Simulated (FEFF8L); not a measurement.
# Fine structure above the Ag K edge of AgSbO₃

AgSbO₃, cubic, space group Fd3̄m (No. 227), a = 10.244 Å. The EXAFS of the Ag atoms was computed with FEFF from the structure: scattering paths within 5.5 Å, amplitude factor 1. Left: the oscillations, weighted by k². Right: the size of their Fourier transform over k from 3 to 14.5 1/Å. Ticks at the foot mark the neighbours' distances.

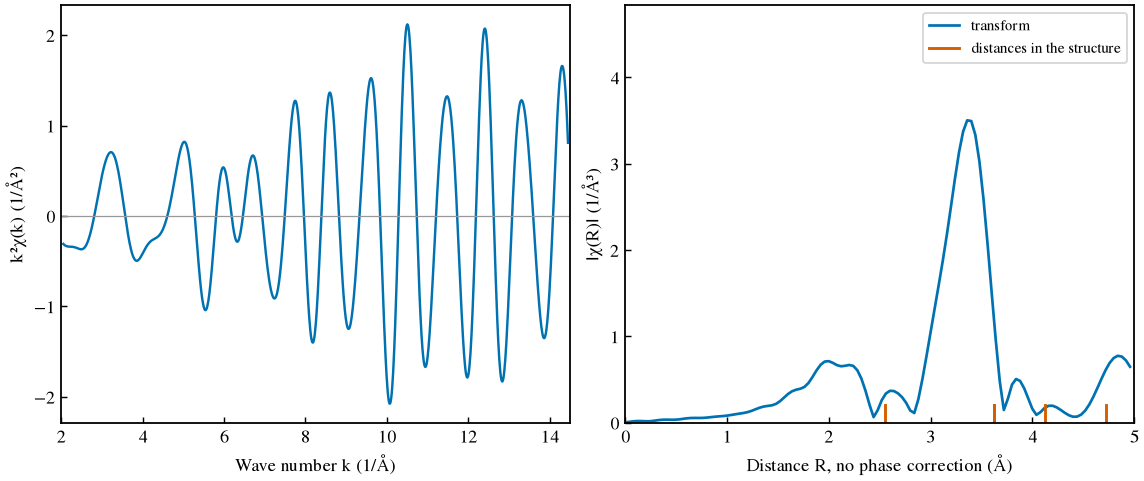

The nearest neighbours are six O at 2.56 Å, six Ag at 3.62 Å, six Sb at 3.62 Å and 12 O at 4.12 Å. The transform's peaks needn't stand at these distances: no phase correction is made, shells interfere, scattering over several neighbours adds peaks of its own, and a heavy neighbour alone can give two peaks. The highest peak lies at 3.38 Å. The damping is that of 77 K in a Debye model with an assumed Debye temperature of 350 K. As all pairs share one Debye temperature, stiff bonds come out too soft and soft ones too stiff.

Measured cost of this study's runs, whether or not they are used above (FEFF8L, AgSbO3, core hole full), all on 1 thread of Arm Neoverse N1, shared host:

| run | wall time |
| --- | --- |
| EXAFS paths | 21 s |
| EXAFS from stored paths | 0.08 s |

Each time is that of one step. Some steps read the files of earlier runs, which need not all be listed here.
